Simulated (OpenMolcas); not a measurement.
# Cs: multiconfigurational calculation

- system: Cs.
- method: state-averaged SS-CASPT2, IPEA shift 0.1, imaginary shift 0.1 hartree, closed shells 5s 5p correlated, active space 1 electron in the shells 6s 6p 7s 7p, basis ANO-R2, X2C scalar Hamiltonian, spin-orbit coupling by RASSI with atomic mean-field integrals (OpenMolcas)

### Input file
```
&GATEWAY
Coord
1

Cs 0.0 0.0 0.0
Basis=ANO-R2
Group=XYZ
NoMove
AngMom=0.0 0.0 0.0
AMFI
&SEWARD
&RASSCF
FileOrb=start.orb
Symmetry=1
Spin=2
nActEl=1 0 0
Inactive=15 12
Ras2=1 3
CIRoot=1 1 1
SDav=1
CIMx=300
Iter=120 100
PrWF=0.3
OrbListing=Nothing
MaxOrb=0
Atom
>>> COPY $Project.JobIph JOBPRE
&RASSCF
FileOrb=start.orb
Symmetry=1
Spin=2
nActEl=1 0 0
Inactive=15 12
Ras2=2 6
CIRoot=1 1 1
SDav=2
CIMx=300
Iter=120 100
PrWF=0.3
OrbListing=Nothing
MaxOrb=0
Atom
>>> COPY $Project.JobIph JOB001
&RASSCF
FileOrb=start.orb
Symmetry=2
Spin=2
nActEl=1 0 0
Inactive=15 12
Ras2=2 6
CIRoot=3 3 1
SDav=6
CIMx=300
Iter=120 100
PrWF=0.3
OrbListing=Nothing
MaxOrb=0
Atom
>>> COPY $Project.JobIph JOB002
&RASSI
NrOfJobIphs=2 1 3
1
1 2 3
IphNames
JOB001
JOB002
EJob
SpinOrbit
DIPRint=1.0
SOCoupling=1000.0
Subsets=2
MEES
Property=10
'ANGMOM' 1 'ANGMOM' 2 'ANGMOM' 3 'MLTPL  1' 1 'MLTPL  1' 2 'MLTPL  1' 3
'AMFI' 1 'AMFI' 2 'AMFI' 3 'MLTPL  2' 6
SOProperty=3
'ANGMOM' 1 'ANGMOM' 2 'ANGMOM' 3
>>> COPY JOB001 $Project.JobIph
&CASPT2
Multistate=1 1
Frozen=14 9
IPEA=0.1
Imaginary=0.1
MaxIter=60
WThr=0.0 0.3 0.05
PrWF=0.5
NoMix
>>> COPY JOB002 $Project.JobIph
&CASPT2
Multistate=3 1 2 3
Frozen=14 9
IPEA=0.1
Imaginary=0.1
MaxIter=60
WThr=0.0 0.3 0.05
PrWF=0.5
NoMix
```

The file start.orb holds starting orbitals from an earlier step. A driver script formed the levels outside the program, from RASSI's spin-orbit matrix and the CASPT2 energies (for multi-state variants, the effective Hamiltonian), averaged over the components of each term or state. The log and the time are those of the CASPT2 step.

Hardware: 1 thread of Arm Neoverse V1, 24 GiB of memory available, shared host.

Command:
```bash
OMP_NUM_THREADS=1 MOLCAS_MEM=2252 MOLCAS_PROJECT=a pymolcas a.inp > a.log  # once for each step of the input, in one work folder
```

### Output (extracts)
```
--- CASPT2 ---
Orbital specifications:
      -----------------------

      Symmetry species                           1   2
                                                ag  au
      Frozen orbitals                           14   9
      Inactive orbitals                          1   3
      Active orbitals                            2   6
      Secondary orbitals                        19   7
      Deleted orbitals                           0   0
      Number of basis functions                 36  25
Type of calculation                        SS-CASPT2
      Fock operator                              state-specific
      IPEA shift                                 0.10
      Real shift                                 0.00
      Imaginary shift                            0.10
      The input orbitals will be transformed to quasi-canonical
Reference energy:       -7783.1286689010
      E2 (Non-variational):      -0.1727732719
      Shift correction:          -0.0002765870
      E2 (Variational):          -0.1730498589
      Total energy:           -7783.3017187599
      Residual norm:              0.0000000218
      Reference weight:           0.93997
      Contributions to the CASPT2 correlation energy
      Active & Virtual Only:         -0.0000000000
      One Inactive Excited:          -0.0108514429
      Two Inactive Excited:          -0.1619218290
::    CASPT2 Root  1     Total energy:  -7783.30171876
--- CASPT2 ---
Orbital specifications:
      -----------------------

      Symmetry species                           1   2
                                                ag  au
      Frozen orbitals                           14   9
      Inactive orbitals                          1   3
      Active orbitals                            2   6
      Secondary orbitals                        19   7
      Deleted orbitals                           0   0
      Number of basis functions                 36  25
Type of calculation                        MS-CASPT2
      Fock operator                              state-specific
      IPEA shift                                 0.10
      Real shift                                 0.00
      Imaginary shift                            0.10
      The input orbitals will be transformed to quasi-canonical
Reference energy:       -7783.0480242950
      E2 (Non-variational):      -0.1672409891
      Shift correction:          -0.0002487709
      E2 (Variational):          -0.1674897600
      Total energy:           -7783.2155140550
      Residual norm:              0.0000000703
      Reference weight:           0.94351
      Contributions to the CASPT2 correlation energy
      Active & Virtual Only:          0.0000000000
      One Inactive Excited:          -0.0059733064
      Two Inactive Excited:          -0.1612676827
Reference energy:       -7783.0480242950
      E2 (Non-variational):      -0.1672409905
      Shift correction:          -0.0002487709
      E2 (Variational):          -0.1674897614
      Total energy:           -7783.2155140565
      Residual norm:              0.0000000703
      Reference weight:           0.94351
      Contributions to the CASPT2 correlation energy
      Active & Virtual Only:         -0.0000000000
      One Inactive Excited:          -0.0059733078
      Two Inactive Excited:          -0.1612676827
::    CASPT2 Root  1     Total energy:  -7783.21551406
::    CASPT2 Root  2     Total energy:  -7783.21551406
::    CASPT2 Root  3     Total energy:  -7783.21551406
::    MS-CASPT2 Root  1     Total energy:  -7783.21551406
::    MS-CASPT2 Root  2     Total energy:  -7783.21551406
::    MS-CASPT2 Root  3     Total energy:  -7783.21551406
```

### Spin-orbit levels, grouped by J and assigned

```csv
Configuration,Level,E (eV),LS purity (%),Landé g
6s,²S₁/₂,0,100,2.002
6p,²P°₁/₂,2.268,100,0.666
6p,²P°₃/₂,2.385,100,1.334
```

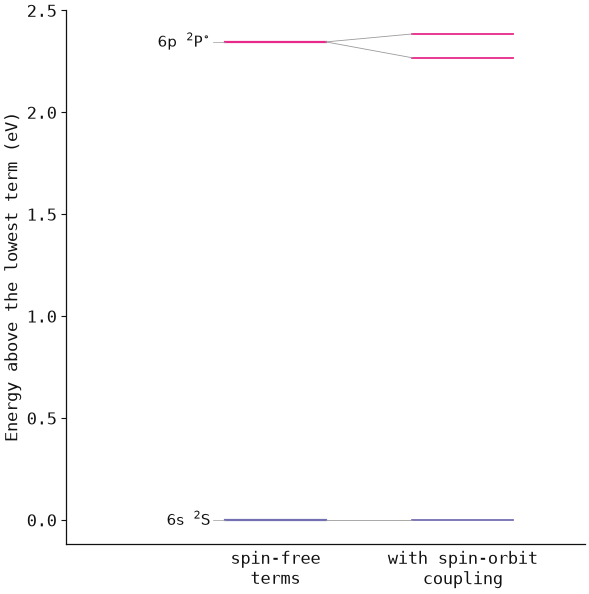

Figure 1. Terms of neutral caesium without and with spin-orbit coupling; the J values are left off. 6s ²S (at 0) gives the one level J = 1/2; 6p ²P° (at 2.35 eV) splits over 0.117 eV into J = 1/2, 3/2 from the bottom up (normal). The ground level lies 0 below the lowest term.

### Results in brief

```tsv
quantity	value
outcome	converged
lowest level	6s ²S₁/₂
first excited level	6p ²P°₁/₂, 18,291 cm⁻¹ (measured: 11,178)
energy of the lowest spin-free term	−7783.30172 hartree
energy of the lowest spin-orbit level	−7783.30172 hartree
CASPT2 correlation energy	−0.1730 hartree
largest spread among components of a term	0.0 cm⁻¹
lowest reference weight	0.940
wall time	1.1 s
```

### Remarks

Against measured levels the run misses widely: 6p1 2P* J = 3/2 comes out at 19,234 cm⁻¹ where 11,732 cm⁻¹ is measured. The run is of multi-state type; this report uses its single-state energies. Limits: extra active shells serve correlation only, their own levels not computed.
